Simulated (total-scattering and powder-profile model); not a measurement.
# CaFeSeO: G(r) from the crystal structure

CaFeSeO, orthorhombic, space group Pnma (No. 62), a = 6.034 Å, b = 3.937 Å and c = 13.494 Å (computed by DFT). The reduced pair distribution function G(r) below was computed from this structure for neutrons, with data up to Q = 35 Å⁻¹.

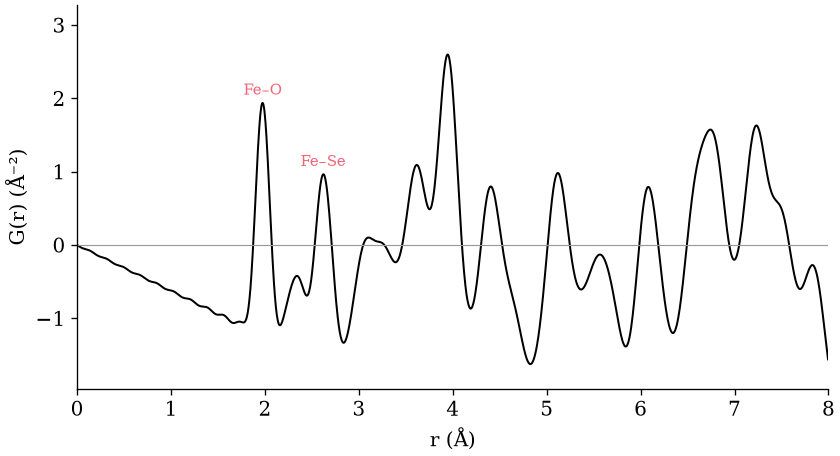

The first peak, at 1.97 Å, comes from Fe–O pairs: in the structure Fe has two O neighbours at 1.98 Å. Next come Ca–O pairs at 2.33 Å. Below the first distance there are no pairs, so G(r) falls along −4πρ₀r, here with ρ₀ = 0.050 atoms/Å³; the ripples on that line and between the peaks come from the cut at Q = 35 Å⁻¹.
